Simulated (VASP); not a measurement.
# Spin-resolved density of states of NiS₂

Vaesite (NiS₂) (space group Pa3̄, No. 205), a = 5.692 Å. Calculated in VASP with the r²SCAN functional (6 × 6 × 6 k-points). Moments: Ni 1.4 μB and S 0.2 μB, all in one direction; whether another order lies lower isn't shown here. The curves are smoothed (Gaussian, σ = 0.1 eV). Projections count the spheres around the atoms.

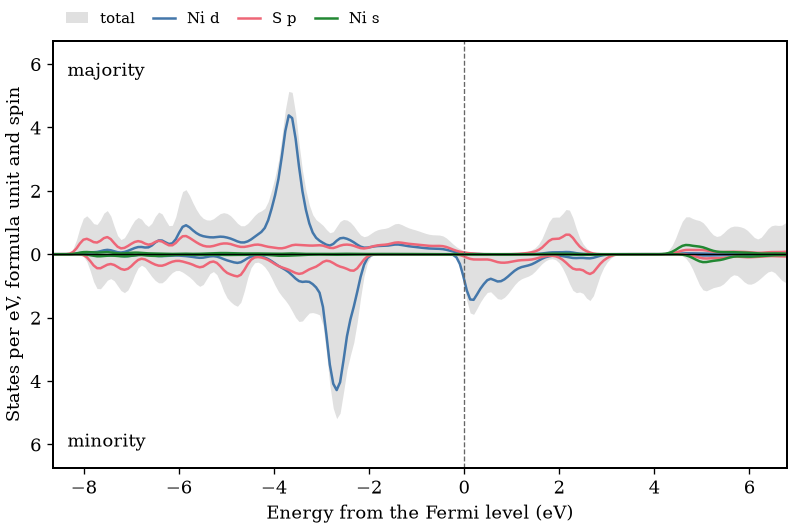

Filled majority states outnumber filled minority ones by 1.97 per formula unit: that is the net spin moment in μB. At the Fermi level the two spins have 0.10 (majority) and 0.91 (minority) states per eV and formula unit. Minority states prevail there. Averaged over filled and empty states, the Ni d states of the two spins are centred at −3.8 and −1.8 eV, an exchange splitting of 2.0 eV. Counted by oxidation states the compound could be an insulator: the functional, the spins all set parallel and the symmetry of the cell can each close such a gap in a calculation.

The run (VASP, SCF and DOS, r2SCAN, spin-polarised, NiS2, 12 atoms, k-mesh 6×6×6, cutoff 400 eV) took 2.4 min on 8 MPI ranks of Intel Xeon 6975P-C (Granite Rapids), shared host.
